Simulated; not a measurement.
## Geometry relaxation of CH3OSSi (charge +1)

The run: geometry relaxation of CH3OSSi, charge +1. Method and program: RKS PBE-D4/def2-SVP.

Figures and captions count atoms from 1; the log counts them from 0 in places.

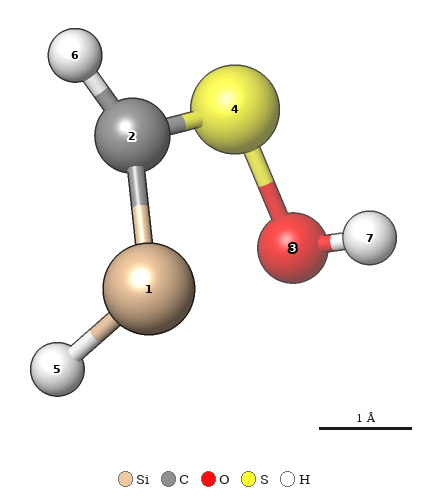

Figure 1. The starting structure (ball-and-stick view, seen at a tilt; atoms are numbered from 1 in the order of the input). Bond lengths as drawn: C–H 1.09 Å, C–S 1.33 Å, C–Si 1.84 Å, H–O 0.97 Å, H–Si 1.49 Å and O–S 1.68 Å.

The input
```yaml
crystal:
  periodic: [false, false, false]
  atoms:
    - {symbol: Si, position_ang: [-1.190841, 0.014469, 0.634913]}
    - {symbol: C, position_ang: [0.332856, 0.937712, 0.193286]}
    - {symbol: O, position_ang: [0.292696, -1.222786, -0.759977]}
    - {symbol: S, position_ang: [1.235654, 0.063291, -0.247515]}
    - {symbol: H, position_ang: [-2.253713, 0.451992, -0.315021]}
    - {symbol: H, position_ang: [0.770104, 1.910385, 0.416281]}
    - {symbol: H, position_ang: [0.664699, -1.889018, -0.161104]}
basis:
  gaussian: {orbitals: def2-SVP}
total_charge: 1
hamiltonian: {xc: pbe, dispersion: d4}
relax: {f_tol: 0.03, max_steps: 250}
```

Machine: 2 threads of AMD EPYC, 15 GiB of memory available, shared host.

Launched with:
```bash
dft run in.yaml --threads 2 --pin off --events-out ev --progress --plain --max-ram 4352MiB
```

Output
```
Functional definition: PBE
  name "PBE"
  cite "Perdew, Burke & Ernzerhof, Phys. Rev. Lett. 77, 3865 (1996) doi:10.1103/PhysRevLett.77.3865"
  parent pbe
  parameter kappa = 0.804
  parameter beta = 0.06672455060314922
  exchange = pbe_x(kappa = kappa, mu = beta*pi^2/3)
  correlation = pbe_c(beta = beta)
876 factors; their error is unknown
mean field evaluation 1: about -21785.5329 eV, gradient 1.0e2 eV
mean field evaluation 2: about -21656.0197 eV, gradient 2.2e2 eV
mean field evaluation 4: about -21804.2444 eV, gradient 5.7e1 eV
mean field evaluation 8: about -21811.6100 eV, gradient 6.5e-1 eV
mean field evaluation 16: about -21811.5528 eV, gradient 1.8e-3 eV
mean field -21811.55276418 eV, -801.5597796821 hartree, gradient 4.0e-5 eV, S^2 0.000000; 0 other end points of the search recorded, 0 dependent functions left out
the calculation of the forces begins
reference -21811.55279152 eV, -801.5597806868 hartree; 23, 23 occupied and 56, 56 virtual orbitals, 876 factors
relax step   1: F+E_penalty+E_count = -21811.71954532 eV  Δ(F+E_penalty+E_count) = +0.000e0 eV  max|allowed force component| = 1.952e1 eV/Å  Δτ_max = 0.0000 Å  (28 SCF iters, accepted)
these checks for a lower state are left out or cut short: starts, cluster_reference, orbital_swaps, neighbouring_geometries, increment
876 factors; their error is unknown
mean field -21814.46573298 eV, -801.6668293111 hartree, gradient 2.3e-5 eV, S^2 0.000000; 0 other end points of the search recorded, 0 dependent functions left out
[... from here on the field's lines of each further geometry are left out, up to the last ...]
relax step   2: F+E_penalty+E_count = -21814.63144273 eV  Δ(F+E_penalty+E_count) = -2.912e0 eV  max|allowed force component| = 5.635e0 eV/Å  Δτ_max = 0.1971 Å  (35 SCF iters, accepted)
relax step   3: F+E_penalty+E_count = -21815.26525425 eV  Δ(F+E_penalty+E_count) = -6.338e-1 eV  max|allowed force component| = 1.613e0 eV/Å  Δτ_max = 0.1963 Å  (37 SCF iters, accepted)
relax step   4: F+E_penalty+E_count = -21815.27784097 eV  Δ(F+E_penalty+E_count) = -1.259e-2 eV  max|allowed force component| = 9.921e-1 eV/Å  Δτ_max = 0.1465 Å  (38 SCF iters, accepted)
relax step   5: F+E_penalty+E_count = -21815.35173965 eV  Δ(F+E_penalty+E_count) = -7.390e-2 eV  max|allowed force component| = 1.626e0 eV/Å  Δτ_max = 0.1948 Å  (36 SCF iters, accepted)
relax step   6: F+E_penalty+E_count = -21815.42740246 eV  Δ(F+E_penalty+E_count) = -7.566e-2 eV  max|allowed force component| = 8.213e-1 eV/Å  Δτ_max = 0.0994 Å  (30 SCF iters, accepted)
relax step   7: F+E_penalty+E_count = -21815.47662617 eV  Δ(F+E_penalty+E_count) = -4.922e-2 eV  max|allowed force component| = 4.569e-1 eV/Å  Δτ_max = 0.0837 Å  (31 SCF iters, accepted)
relax step   8: F+E_penalty+E_count = -21815.49916686 eV  Δ(F+E_penalty+E_count) = -2.254e-2 eV  max|allowed force component| = 2.301e-1 eV/Å  Δτ_max = 0.0971 Å  (31 SCF iters, accepted)
relax step   9: F+E_penalty+E_count = -21815.50027223 eV  Δ(F+E_penalty+E_count) = -1.105e-3 eV  max|allowed force component| = 4.452e-1 eV/Å  Δτ_max = 0.0167 Å  (31 SCF iters, accepted)
relax step  10: F+E_penalty+E_count = -21815.50730629 eV  Δ(F+E_penalty+E_count) = -7.034e-3 eV  max|allowed force component| = 1.323e-1 eV/Å  Δτ_max = 0.0393 Å  (30 SCF iters, accepted)
relax step  11: F+E_penalty+E_count = -21815.50425773 eV  Δ(F+E_penalty+E_count) = +3.049e-3 eV  max|allowed force component| = 1.572e-1 eV/Å  Δτ_max = 0.0494 Å  (31 SCF iters, rejected (line search))
relax step  12: F+E_penalty+E_count = -21815.50834125 eV  Δ(F+E_penalty+E_count) = -1.035e-3 eV  max|allowed force component| = 4.655e-2 eV/Å  Δτ_max = 0.0242 Å  (31 SCF iters, accepted)
relax step  13: F+E_penalty+E_count = -21815.50848390 eV  Δ(F+E_penalty+E_count) = -1.426e-4 eV  max|allowed force component| = 5.161e-2 eV/Å  Δτ_max = 0.0115 Å  (33 SCF iters, accepted)
the calculation of the forces begins
reference -21815.34328493 eV, -801.6990787503 hartree; 23, 23 occupied and 56, 56 virtual orbitals, 876 factors
relax step  14: F+E_penalty+E_count = -21815.50873135 eV  Δ(F+E_penalty+E_count) = -2.475e-4 eV  max|allowed force component| = 9.279e-3 eV/Å  Δτ_max = 0.0089 Å  (32 SCF iters, accepted)
876 factors; their error is unknown
mean field evaluation 128: about -21815.3432 eV, gradient 1.0e-1 eV
```

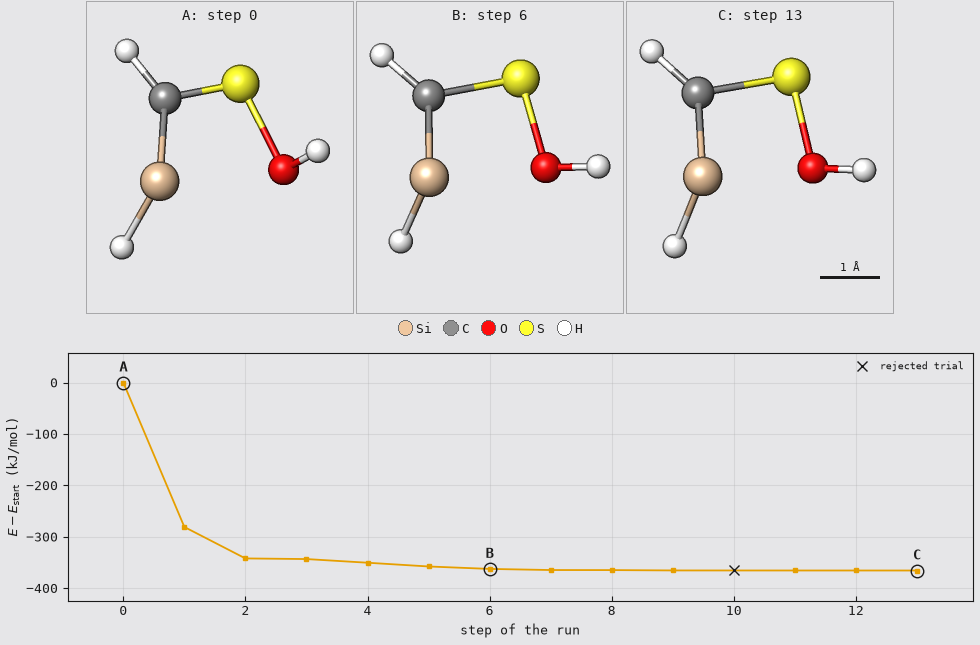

Figure 2. Frames of the relaxation (ball-and-stick view, seen at a tilt) above the curves, on which the letters mark them (the first geometry is step 0 here and step 1 in the log).

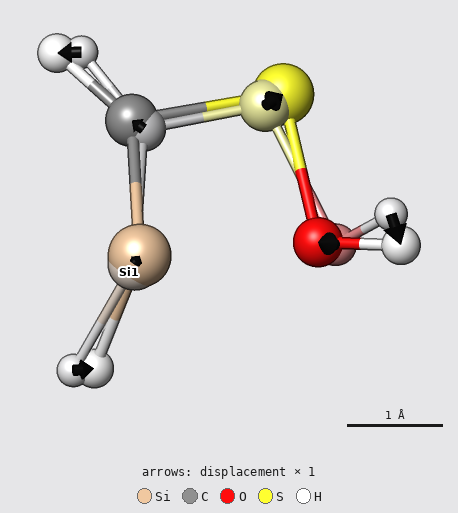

Figure 3. Start (faint) and end (solid) with the displacements as black arrows, at true length (ball-and-stick view, seen at a tilt). The two geometries are laid on each other by the best rigid fit. The atom that moves furthest after the best rigid fit is H7 (0.34 Å). Largest moves by element: H 0.34 Å, O 0.29 Å, S 0.27 Å, C 0.15 Å, Si 0.10 Å. Among the contacts that change: C2–S4 1.332 → 1.665 Å, O3–S4 1.675 → 1.753 Å, Si1–C2 1.836 → 1.860 Å, Si1–H5 1.491 → 1.516 Å. Among the angles that change: S4–O3–H7 97.0° → 114.0°, C2–S4–O3 102.9° → 87.5°, S4–C2–H6 112.4° → 120.5°. The energy falls by 365.6 kJ/mol in 13 geometry steps. The largest force component goes from 20 to 0.0093 eV/Å. The line search rejected the trial step at point 10 (counted from 0) and went back. (Atoms are counted from 1 in the order of the input.)

```
mean field -21815.34325735 eV, -801.6990777369 hartree, gradient 9.8e-6 eV, S^2 0.000000; 1 other end points of the search recorded, 0 dependent functions left out
the calculation of the forces begins
reference -21815.34328493 eV, -801.6990787503 hartree; 23, 23 occupied and 56, 56 virtual orbitals, 876 factors
Total energy: -21815.50875893 eV, -801.7051598077 hartree
Atom 0 at    -1.097931    -0.016555     0.675327 Å, force    -0.003779    -0.000183     0.004185 eV/Å
Atom 1 at     0.346617     1.078388     0.256340 Å, force     0.002078    -0.008754    -0.004520 eV/Å
Atom 2 at     0.170959    -1.150821    -0.513633 Å, force     0.002273     0.009279     0.001420 eV/Å
Atom 3 at     1.464157     0.025231    -0.386165 Å, force     0.003670     0.000552    -0.001888 eV/Å
Atom 4 at    -2.117130     0.289765    -0.403718 Å, force    -0.000247    -0.000005    -0.001275 eV/Å
Atom 5 at     0.626304     2.124653     0.481536 Å, force    -0.002017     0.002275     0.001468 eV/Å
Atom 6 at     0.458478    -2.084616    -0.348824 Å, force    -0.001978    -0.003163     0.000610 eV/Å
Dipole moment:     0.070078    -0.133058     0.074009 e Å
```

Trajectory as extended XYZ (Å, eV, eV/Å), 14 frames, from step=1 to step=14
```
7
Properties=species:S:1:pos:R:3:forces:R:3 step=1 energy=-21811.71954
Si   -1.1908    0.0145    0.6349   -2.0539  -0.7496   1.1561
C     0.3329    0.9377    0.1933  -15.8154  16.3012   7.8427
O     0.2927   -1.2228   -0.7600   -1.1089   0.1953   0.5555
S     1.2357    0.0633   -0.2475   19.5236 -15.1299  -9.5094
H    -2.2537    0.4520   -0.3150   -0.0956   0.2155  -0.6178
H     0.7701    1.9104    0.4163   -0.4731   0.9398   0.5664
H     0.6647   -1.8890   -0.1611    0.0233  -1.7722   0.0066
7
Properties=species:S:1:pos:R:3:forces:R:3 step=2 energy=-21814.63144
Si   -1.2510    0.0345    0.6893   -0.4637  -0.4463   0.7979
C     0.3269    0.9728    0.2857   -4.7064   4.5702   2.8191
O     0.2066   -1.2799   -0.6413    0.7541  -0.2453   0.8000
S     1.2634    0.0732   -0.4424    5.6350  -4.6331  -3.8754
H    -2.2075    0.4959   -0.4018    0.2454   0.0757  -0.1866
H     0.7389    1.9763    0.4779   -0.3568   0.4170   0.3108
H     0.7743   -2.0067   -0.2065   -1.1076   0.2619  -0.6657
7
Properties=species:S:1:pos:R:3:forces:R:3 step=3 energy=-21815.26525
Si   -1.2215   -0.0139    0.8017   -0.1118   0.0368  -0.5475
C     0.2971    1.0065    0.2685   -1.2999   1.5713   1.1419
O     0.1853   -1.2378   -0.6483    0.6194  -0.3659   0.9893
S     1.3278    0.0684   -0.4731    1.5523  -1.6133  -1.3688
H    -2.0228    0.4461   -0.4456    0.0551  -0.0959   0.3130
H     0.6514    2.0379    0.4825   -0.2497   0.0331   0.0876
H     0.6341   -2.0411   -0.2249   -0.5655   0.4338  -0.6155
7
Properties=species:S:1:pos:R:3:forces:R:3 step=4 energy=-21815.27784
Si   -1.2444   -0.0168    0.7979    0.4184  -0.0367  -0.3776
C     0.3128    1.0046    0.3313   -0.1087   0.2531  -0.6714
O     0.1589   -1.2670   -0.5422    0.9921   0.0181   0.1129
S     1.3171    0.0847   -0.6183   -0.7053  -0.6476   0.7883
H    -1.9912    0.4865   -0.4876    0.2413  -0.1097   0.4645
H     0.6211    2.0613    0.5224   -0.1385  -0.2012   0.0181
H     0.6772   -2.0873   -0.2427   -0.6993   0.7241  -0.3349
7
Properties=species:S:1:pos:R:3:forces:R:3 step=5 energy=-21815.35174
Si   -1.2023   -0.0388    0.8250    0.4666   0.3350  -0.9553
C     0.2802    1.0486    0.2594    0.7863  -0.6604  -0.0387
O     0.1784   -1.2297   -0.5590    0.6929   0.1525   0.4271
S     1.4277    0.0335   -0.4664   -1.6260   0.2481   0.4492
H    -1.9743    0.4617   -0.4351   -0.0110  -0.2093   0.3556
H     0.5648    2.1095    0.4652   -0.0620  -0.2398  -0.0931
H     0.5769   -2.1188   -0.3283   -0.2468   0.3739  -0.1448
7
Properties=species:S:1:pos:R:3:forces:R:3 step=6 energy=-21815.42740
Si   -1.1578    0.0069    0.7491   -0.2628  -0.5277   0.0526
C     0.2958    1.0059    0.2655    0.7014   0.8213  -0.1124
O     0.2216   -1.2056   -0.5055    0.0505  -0.0742   0.0123
S     1.4531    0.0200   -0.3817   -0.3351  -0.2169  -0.0281
H    -2.0512    0.4878   -0.3776   -0.1448  -0.1230  -0.1123
H     0.5215    2.0783    0.4056    0.0604   0.0817   0.1404
H     0.5685   -2.1273   -0.3945   -0.0697   0.0388   0.0477
7
Properties=species:S:1:pos:R:3:forces:R:3 step=7 energy=-21815.47663
Si   -1.1548    0.0030    0.7456    0.0066  -0.2460  -0.1656
C     0.3108    1.0374    0.2552    0.3042   0.4569   0.0656
O     0.1993   -1.1966   -0.5145    0.0142   0.1321   0.0444
S     1.4382    0.0278   -0.4121   -0.2527  -0.1810   0.0232
H    -2.0650    0.4108   -0.4073   -0.0378  -0.0811   0.0271
H     0.5782    2.0952    0.4579   -0.0084  -0.0613  -0.0150
H     0.5449   -2.1117   -0.3640   -0.0260  -0.0196   0.0203
7
Properties=species:S:1:pos:R:3:forces:R:3 step=8 energy=-21815.49917
Si   -1.1314   -0.0023    0.7261    0.0612  -0.0452  -0.2301
C     0.3359    1.0682    0.2559   -0.0577   0.1956   0.1227
O     0.1755   -1.1692   -0.5116   -0.0617   0.1114   0.0427
S     1.4373    0.0268   -0.4076    0.0366  -0.0607  -0.0114
H    -2.0841    0.3172   -0.4251    0.0472  -0.0118   0.1203
H     0.6222    2.1177    0.4818   -0.0275  -0.1240  -0.0614
H     0.4959   -2.0922   -0.3587    0.0019  -0.0652   0.0172
7
Properties=species:S:1:pos:R:3:forces:R:3 step=9 energy=-21815.50027
Si   -1.1235   -0.0102    0.7136    0.0911   0.0127  -0.1673
C     0.3407    1.0708    0.2576   -0.2192  -0.4452  -0.0335
O     0.1767   -1.1650   -0.5108   -0.0583   0.0507   0.0265
S     1.4442    0.0254   -0.4043    0.0241   0.0244   0.0156
H    -2.0897    0.3273   -0.4170    0.0382  -0.0277   0.0793
H     0.6110    2.1078    0.4756    0.1406   0.4242   0.0691
H     0.4920   -2.0900   -0.3538   -0.0165  -0.0390   0.0102
7
Properties=species:S:1:pos:R:3:forces:R:3 step=10 energy=-21815.50731
Si   -1.1004   -0.0208    0.6837    0.0137  -0.0382  -0.0165
C     0.3417    1.0702    0.2581    0.1252   0.1306  -0.0092
O     0.1745   -1.1512   -0.5097   -0.0034  -0.0266  -0.0221
S     1.4665    0.0283   -0.3928   -0.1323  -0.0194   0.0506
H    -2.1024    0.3052   -0.4052   -0.0276  -0.0127  -0.0042
H     0.6138    2.1210    0.4763   -0.0032  -0.0241   0.0030
H     0.4578   -2.0866   -0.3494    0.0276  -0.0095  -0.0016
7
Properties=species:S:1:pos:R:3:forces:R:3 step=11 energy=-21815.50426 accepted=F
Si   -1.0954   -0.0113    0.6732   -0.0729   0.0313  -0.0436
C     0.3452    1.0855    0.2476    0.0379  -0.0646   0.0782
O     0.1740   -1.1468   -0.5177    0.0191   0.0203   0.0844
S     1.4740    0.0163   -0.3455    0.0622   0.0302  -0.1572
H    -2.1356    0.2771   -0.3900    0.0063  -0.0068  -0.0154
H     0.6345    2.1308    0.4654   -0.0311   0.0011   0.0288
H     0.4548   -2.0857   -0.3722   -0.0215  -0.0116   0.0247
7
Properties=species:S:1:pos:R:3:forces:R:3 step=12 energy=-21815.50834
Si   -1.0988   -0.0160    0.6732    0.0051   0.0052   0.0384
C     0.3479    1.0793    0.2593   -0.0429  -0.0128  -0.0350
O     0.1709   -1.1515   -0.5079   -0.0101   0.0235  -0.0353
S     1.4617    0.0267   -0.3890    0.0466  -0.0204   0.0143
H    -2.1197    0.2883   -0.4053    0.0140   0.0023  -0.0004
H     0.6296    2.1255    0.4819   -0.0087   0.0024   0.0074
H     0.4599   -2.0862   -0.3513   -0.0040  -0.0001   0.0105
7
Properties=species:S:1:pos:R:3:forces:R:3 step=13 energy=-21815.50848
Si   -1.0981   -0.0175    0.6727   -0.0027   0.0044  -0.0005
C     0.3477    1.0768    0.2564   -0.0113   0.0174   0.0001
O     0.1687   -1.1511   -0.5180    0.0381   0.0465  -0.0010
S     1.4646    0.0253   -0.3894   -0.0207  -0.0168  -0.0025
H    -2.1208    0.2904   -0.4036    0.0126  -0.0010   0.0069
H     0.6279    2.1224    0.4844   -0.0041   0.0012  -0.0002
H     0.4614   -2.0803   -0.3416   -0.0120  -0.0516  -0.0027
7
Properties=species:S:1:pos:R:3:forces:R:3 step=14 energy=-21815.50873
Si   -1.0979   -0.0166    0.6753   -0.0038  -0.0002   0.0042
C     0.3466    1.0784    0.2563    0.0021  -0.0088  -0.0045
O     0.1710   -1.1508   -0.5136    0.0023   0.0093   0.0014
S     1.4642    0.0252   -0.3862    0.0037   0.0006  -0.0019
H    -2.1171    0.2898   -0.4037   -0.0002   0.0000  -0.0013
H     0.6263    2.1247    0.4815   -0.0020   0.0023   0.0015
H     0.4585   -2.0846   -0.3488   -0.0020  -0.0032   0.0006
```

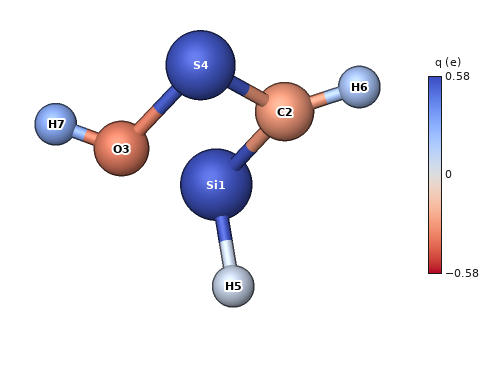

Figure 4. Mulliken charges, as the colour of each atom (ball-and-stick view, seen at a tilt; atoms are numbered from 1 in the order of the input). By element: Si +0.55, C −0.29, O −0.35, S +0.54 and H +0.07 to +0.29 e.

Summary

- outcome: converged
- total energy: −21815.5088 eV
- mean-field energy: −21815.3433 eV
- dispersion energy: −0.1655 eV
- SCF solution under orbital rotations: stable
- largest force (length of the vector) at the end: 0.010 eV/Å
- wall time: 15 s (CPU time 27 s)
- peak memory: 0.39 GiB
